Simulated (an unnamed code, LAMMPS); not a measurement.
## Liquid dimethylformamide at 298 K (108 atoms): a reference run and its variants

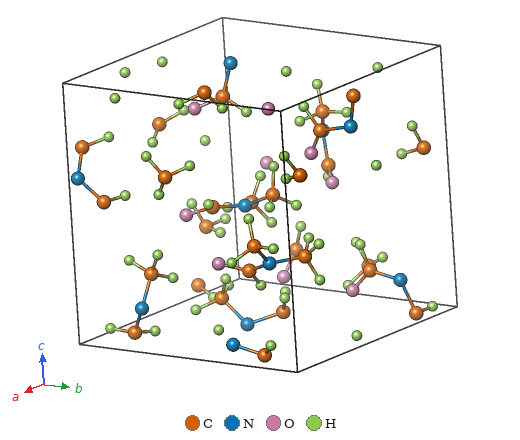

The cell (carbon orange, nitrogen blue, oxygen pink, hydrogen green). Bonds to atoms that aren't drawn are left out. Some periodic images of atoms are drawn too.

Density of this cell: 0.945 g/cm³. The cell holds 108 atoms: 27 C, 9 N, 9 O and 63 H. Its edges and angles: a = 10.496 Å, b = 10.496 Å, c = 10.496 Å, α = 90.0°, β = 90.0°, γ = 90.0°. 9 dimethylformamide placed at random, at 0.945 g/cm³; overlaps pushed apart, then 10 ps at 398 K with MMFF94 bonds, angles, torsions, charges and radii (Halgren, J. Comput. Chem. 17, 490 (1996)) in harmonic and 12-6 forms. Snapshot after 20 ps at 298 K and fixed volume.

Geometry: as built.

Reference run: Kohn-Sham DFT, PBE+D3(BJ), PAW (set soft_2), plane waves (unnamed code), cutoff 420 eV, Γ point, fixed occupations.

* r.m.s. force component: 0.8562 eV/Å
* pressure: 1.043 GPa
* gap (highest filled to lowest empty level): 3.938 eV
* SCF cycles: 11
* time: 14 s on 4 threads of Intel Xeon Platinum 8259CL at 2.50GHz (Skylake/Cascade Lake), shared host

Variants, in no order:
A. functional r2SCAN+D3(BJ) (500 eV)
B. charge +1 (smearing 0.025 eV, spin polarised)
C. cutoff 600 eV

**Question.** Rank the variants by how far their forces lie from the reference's, least first.

C, B, A.

```tsv
variant	Δ force, r.m.s. (meV/Å)	share of r.m.s. force (%)
C. cutoff 600 eV	4.92	0.575
B. charge +1 (smearing 0.025 eV, spin polarised)	63.7	7.44
A. functional r2SCAN+D3(BJ) (500 eV)	173	20.3
```

[Logs are printed without paths, hosts, clocks, repeated set-up lines and the standing remarks that a program may print on its own settings, such as how far it seeks lower states.]

[Hosts, paths, dates, database ids (printed as entryN), source tags and the programs' standing remarks are cut or masked in the printed files.]

[The MMFF94 radii named for the starting cell were scaled by 0.96; in molecules described by MMFF94, hydrogen bound to N, O or S took a small fixed 12-6 site in their place.]
